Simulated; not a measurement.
# UCCSDT(Q)/6-311G(d,p) run of NH (imidogen)

Aim: the energy change on altering one bond length of NH (imidogen) at UCCSDT(Q)/6-311G**, from 2 runs. 

The calculation is run with an electronic-structure code.

56 further runs of the same task are left out: 56 set aside as unsound or not needed.

**Experimental background.**

Q: What is the bond length?
A: The isotope-independent Born–Oppenheimer equilibrium distance is 103.606721 ± 0.000013 pm, derived from a Dunham analysis of rotational and ro-vibrational data for NH, ¹⁵NH, ND and ¹⁵ND [1].

Q: What are the rotational constants of ¹⁵ND?
A: Millimetre and submillimetre-wave spectroscopy of a discharge in ¹⁵N₂, D₂ and argon, in a cell cooled by liquid nitrogen, gives B₀ = 261083.4809 ± 0.0096 MHz and B₁ = 253597.797 ± 0.024 MHz, with 1σ statistical errors [1]. Zero-point motion places B₀ about 1.4 % below the equilibrium constant, as half the step from B₀ to B₁ shows.

Q: How large is the spin-spin splitting?
A: For ¹⁵ND in v = 0, the same spectra give the electron spin-spin parameter λ₀ = 27544.852 ± 0.022 MHz [1]; the zero-field splitting D is 2λ.

Q: What are the hyperfine constants?
A: In v = 0 of ¹⁵ND, the Fermi contact constants b_F are −26.519 ± 0.020 MHz for ¹⁵N and −10.062 ± 0.021 MHz for D, and the dipolar constants c are 95.154 ± 0.056 MHz and 14.236 ± 0.078 MHz [1]. The deuterium quadrupole coupling eQq is 0.271 ± 0.093 MHz [1], so its 1σ error is about a third of the value.

Q: Where does NH emit?
A: A peak at 336.0 nm in the optical emission of an Ar/H₂/N₂ hollow cathode discharge is attributed, with reference to earlier work, to the A ³Π–X ³Σ⁻ band [2]. It is the position of an emission band, not a vertical excitation energy.

Sources

[1] "The rotational spectrum of $^{15}$ND. Isotopic-independent Dunham-type analysis of the imidogen radical" (2018, arXiv:1811.02370)
[2] "Generation of Ammonia in a Pulsed Hollow Cathode Discharge Operated in an Ar/H2/N2 Gas Mixture Detected by Fourier Transform Infrared" (2024, doi:10.1021/acssuschemeng.4c08054)

This is context; the session makes no direct comparison.

## 1. The molecule

NH has 2 atoms, charge 0, and is taken as a triplet. SMILES: `[NH]`. Geometry: the measured bond length.

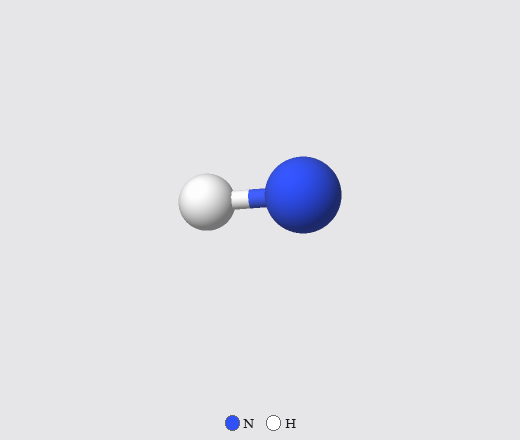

The structure, seen from a chosen angle (nitrogen blue, hydrogen white).

## 2. The energy at UCCSDT(Q)/6-311G(d,p)

molecule.yaml

```yaml
basis:
  gaussian: {orbitals: 6-311G_st__st_.json}
crystal:
  periodic: [false, false, false]
  atoms:
    - {symbol: "N", position_ang: [0.000000, 0.000000, 0.000000]}
    - {symbol: H, position_ang: [0.000000, 0.000000, 1.036210]}
correlation: {method: ccsdt_q, frozen_orbitals: {H: 0, "N": 1}}
magnetization: {spin_polarized: true, initial_magnetization: 2}
scf: {omitted_lower_state_checks: [cluster_reference, increment]}
accuracy: high
```

The basis set 6-311G** is read from a file made from the Basis Set Exchange's data (not shown).

The run is started by

```sh
$ dft run molecule.yaml --threads 1 --pin off --max-ram 2610MiB --events-out events.jsonl --progress --plain --runs-dir runs
```

The program printed:

```text
Warning: RAYON_NUM_THREADS=1 ignored (pool sized by the plan → 1); use --threads N
Functional definition: HF
  name "HF"
  exchange = exact_x
  correlation = 0
these checks for a lower state are left out or cut short: cluster_reference, increment
357 factors; integrals over basis functions are off by at most 3.4e-9 eV
mean field evaluation 1: about -1495.6224 eV, gradient 8.0e0 eV
mean field evaluation 2: about -1495.6222 eV, gradient 8.0e0 eV
mean field evaluation 4: about -1495.9680 eV, gradient 6.3e-1 eV
mean field evaluation 8: about -1495.9714 eV, gradient 2.9e-4 eV
mean field -1495.97141682 eV, -54.9759355622 hartree, gradient 2.3e-8 eV, S^2 2.014491; 0 other end points of the search recorded, 0 dependent functions left out
1 core orbitals not correlated: weight in the atoms' cores, before any rotation towards them, 1.000 or more for the frozen orbitals, at most 0.000 for the correlated occupied ones
reference -1495.97141682 eV, -54.9759355622 hartree; 4, 2 occupied and 19, 21 virtual orbitals, 357 factors
second order -3.05753869 eV of doubles, -0.00000000 eV of singles
cycle   1  -3.43635114 eV  change   -3.8e-1 eV  update   3.7e-2
cycle   2  -3.62526993 eV  change   -1.9e-1 eV  update   1.5e-2
cycle   3  -3.63181814 eV  change   -6.5e-3 eV  update   5.0e-3
cycle   4  -3.63196503 eV  change   -1.5e-4 eV  update   2.4e-3
cycle   5  -3.63313005 eV  change   -1.2e-3 eV  update   1.1e-3
cycle   6  -3.63328340 eV  change   -1.5e-4 eV  update   5.6e-4
cycle   7  -3.63362570 eV  change   -3.4e-4 eV  update   2.6e-4
cycle   8  -3.63360102 eV  change    2.5e-5 eV  update   1.1e-4
cycle   9  -3.63353435 eV  change    6.7e-5 eV  update   4.0e-5
cycle  10  -3.63354746 eV  change   -1.3e-5 eV  update   1.4e-5
cycle  11  -3.63355320 eV  change   -5.7e-6 eV  update   5.3e-6
cycle  12  -3.63354983 eV  change    3.4e-6 eV  update   1.5e-6
cycle  13  -3.63354793 eV  change    1.9e-6 eV  update   6.3e-7
cycle  14  -3.63354778 eV  change    1.6e-7 eV  update   2.2e-7
cycle  15  -3.63354787 eV  change   -9.2e-8 eV  update   8.1e-8
cycle  16  -3.63354792 eV  change   -5.6e-8 eV  update   2.9e-8
cycle  17  -3.63354791 eV  change    1.0e-8 eV  update   1.5e-8
cycle  18  -3.63354790 eV  change    7.8e-9 eV  update   1.3e-8
cycle  19  -3.63354790 eV  change   7.5e-10 eV  update   6.7e-9
cycle  20  -3.63354790 eV  change    5.7e-9 eV  update   3.8e-9
cycle  21  -3.63354790 eV  change    2.2e-9 eV  update   1.6e-9
cycle  22  -3.63354790 eV  change   2.9e-10 eV  update  5.1e-10
perturbative correction -0.00258772 eV, -0.0000950971 hartree
Total energy: -1499.60755244 eV, -55.1095610816 hartree
Checks for a lower state left out: cluster_reference, increment
```

Run time: 2.4 s. Hardware: 1 thread of Arm Neoverse V1, shared host; peak memory 0.099 GiB.

## 3. The distorted shape

job.yaml

```yaml
crystal:
  periodic: [false, false, false]
  atoms:
    - symbol: "N"
      position_ang: [0.000000, 0.000000, -0.259090]
    - symbol: H
      position_ang: [0.000000, 0.000000, 1.036210]
basis:
  gaussian: {orbitals: 6-311G_st__st_.json}
correlation: {method: ccsdt_q, frozen_orbitals: {H: 0, "N": 1}}
scf: {omitted_lower_state_checks: [cluster_reference, increment]}
accuracy: high
magnetization: {spin_polarized: true, initial_magnetization: 2}
```

The basis set 6-311G** is read from a file made from the Basis Set Exchange's data (not shown).

The run is started by

```sh
$ dft run job.yaml --threads 1 --pin off --max-ram 2610MiB --events-out events.jsonl --progress --plain --runs-dir runs
```

The program printed:

```text
Warning: RAYON_NUM_THREADS=1 ignored (pool sized by the plan → 1); use --threads N
Functional definition: HF
  name "HF"
  exchange = exact_x
  correlation = 0
these checks for a lower state are left out or cut short: cluster_reference, increment
357 factors; integrals over basis functions are off by at most 3.4e-9 eV
mean field evaluation 1: about -1494.6830 eV, gradient 7.6e0 eV
mean field evaluation 2: about -1494.6833 eV, gradient 7.6e0 eV
mean field evaluation 4: about -1495.0524 eV, gradient 8.5e-1 eV
mean field evaluation 8: about -1495.0703 eV, gradient 2.2e-1 eV
mean field -1495.07412749 eV, -54.9429607875 hartree, gradient 5.2e-8 eV, S^2 2.071594; 0 other end points of the search recorded, 0 dependent functions left out
1 core orbitals not correlated: weight in the atoms' cores, before any rotation towards them, 1.000 or more for the frozen orbitals, at most 0.000 for the correlated occupied ones
reference -1495.07412749 eV, -54.9429607875 hartree; 4, 2 occupied and 19, 21 virtual orbitals, 357 factors
second order -3.11595450 eV of doubles, -0.00000000 eV of singles
cycle   1  -3.52359526 eV  change   -4.1e-1 eV  update   5.1e-2
cycle   2  -3.80454310 eV  change   -2.8e-1 eV  update   2.7e-2
cycle   3  -3.83803395 eV  change   -3.3e-2 eV  update   1.3e-2
cycle   4  -3.84277406 eV  change   -4.7e-3 eV  update   7.9e-3
cycle   5  -3.84809962 eV  change   -5.3e-3 eV  update   4.0e-3
cycle   6  -3.85083945 eV  change   -2.7e-3 eV  update   2.3e-3
cycle   7  -3.85313691 eV  change   -2.3e-3 eV  update   1.3e-3
cycle   8  -3.85377301 eV  change   -6.4e-4 eV  update   4.6e-4
cycle   9  -3.85359212 eV  change    1.8e-4 eV  update   1.5e-4
cycle  10  -3.85371327 eV  change   -1.2e-4 eV  update   4.7e-5
cycle  11  -3.85371194 eV  change    1.3e-6 eV  update   1.5e-5
cycle  12  -3.85370755 eV  change    4.4e-6 eV  update   5.1e-6
cycle  13  -3.85370315 eV  change    4.4e-6 eV  update   2.4e-6
cycle  14  -3.85370075 eV  change    2.4e-6 eV  update   1.1e-6
cycle  15  -3.85370009 eV  change    6.6e-7 eV  update   4.7e-7
cycle  16  -3.85369986 eV  change    2.2e-7 eV  update   1.8e-7
cycle  17  -3.85369963 eV  change    2.3e-7 eV  update   7.7e-8
cycle  18  -3.85369947 eV  change    1.6e-7 eV  update   4.4e-8
cycle  19  -3.85369940 eV  change    7.3e-8 eV  update   3.1e-8
cycle  20  -3.85369942 eV  change   -2.2e-8 eV  update   2.3e-8
cycle  21  -3.85369945 eV  change   -3.2e-8 eV  update   1.9e-8
cycle  22  -3.85369945 eV  change  -1.5e-10 eV  update   1.1e-8
cycle  23  -3.85369945 eV  change    2.9e-9 eV  update   5.6e-9
cycle  24  -3.85369945 eV  change  -4.7e-10 eV  update   1.9e-9
cycle  25  -3.85369945 eV  change  -8.2e-10 eV  update  6.1e-10
cycle  26  -3.85369945 eV  change  -1.2e-10 eV  update  2.5e-10
perturbative correction -0.00386169 eV, -0.0001419145 hartree
Total energy: -1498.93168863 eV, -55.0847235447 hartree
Checks for a lower state left out: cluster_reference, increment
```

It took 2.5 s on 1 thread of Arm Neoverse V1, shared host; peak memory 0.099 GiB.

## 4. What came out

At UCCSDT(Q)/6-311G**, 1 core orbital frozen:

```
                                                         quantity         value
                                        first shape: total energy  -55.10956 Eh
          first shape: correlation energy (1 core orbital frozen)    -133.6 mEh
                   first shape: ⟨S²⟩ of the reference determinant         2.014
                                       first shape: T1 diagnostic         0.009
                                    distorted shape: total energy  -55.08472 Eh
      distorted shape: correlation energy (1 core orbital frozen)    -141.8 mEh
               distorted shape: ⟨S²⟩ of the reference determinant         2.072
                                   distorted shape: T1 diagnostic         0.027
energy change with the N1–H2 bond stretched from 1.036 to 1.295 Å      0.676 eV
```

With the N1–H2 bond stretched from 1.036 to 1.295 Å the energy rises by 0.68 eV (15.6 kcal/mol). The first shape isn't relaxed at this level, so the change isn't measured from a minimum.
